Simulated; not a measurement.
# Charge states of V_Na in NaF

A Na vacancy (V_Na) in NaF (Fm3̄m), in a supercell of 54 atoms. The energies are PBEsol results of an electronic-structure code. Zero on the horizontal axis is the valence edge.

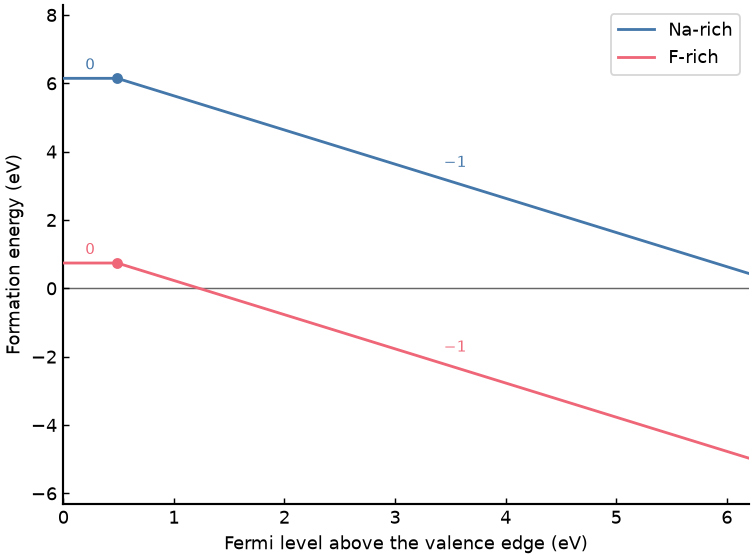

From the valence edge to the conduction edge the lowest charge state goes 0 → −1. The transition level is ε(0/−1) = 0.49 eV, counted from the valence edge. Going from Na-rich to F-rich conditions lowers all formation energies by 5.41 eV and leaves the transition levels where they are. Under F-rich conditions the energy falls below zero for some positions of the Fermi level, where the crystal would take up the defect by itself. Compounds other than the host aren't considered in these limits. Charge states from 0 to −1 were run. Charged states carry corrections for the periodic images and the potential's zero, of up to 0.62 eV. The gap of 6.20 eV is that of PBEsol, which is as a rule too small; with a hybrid functional levels can move by an eV or more too.

Values given without a source come from calculations.

Wall times in the study that this comes from, which may hold more runs than are used here, all on 4 threads of Arm Neoverse V2, shared host:

| run | level | formula | atoms | charge | k-mesh | cutoff | wall time |
| --- | --- | --- | --- | --- | --- | --- | --- |
| relaxation of atoms | PBEsol | Na26F27 | 53 | -1 | 1×1×1 | 420 eV | 15 s |
| relaxation of atoms | PBEsol, spin-polarised | Na26F27 | 53 | 0 | 1×1×1 | 420 eV | 61 s |
| SCF | PBEsol | NaF | 2 | 0 | 3×3×3 | 420 eV | 0.2 s |
| SCF, from a saved state | PBEsol | Na26F27 | 53 | -1 | 1×1×1 | 420 eV | 3 s |
| SCF, from a saved state | PBEsol, spin-polarised | Na26F27 | 53 | 0 | 1×1×1 | 420 eV | 19 s |
| SCF and fields at the nuclei, from a saved state | PBEsol, spin-polarised | Na26F27 | 53 | 0 | 1×1×1 | 420 eV | 11 s |
| SCF and bands | PBEsol | NaF | 2 | 0 | 3×3×3 | 420 eV | 0.38 s |
| place-levels (post-processing) | PBEsol | Na26F27 | 53 | 0 | – | – | 0.15 s |

Each time is that of one step. Some steps read the files of earlier runs, which need not all be listed here.
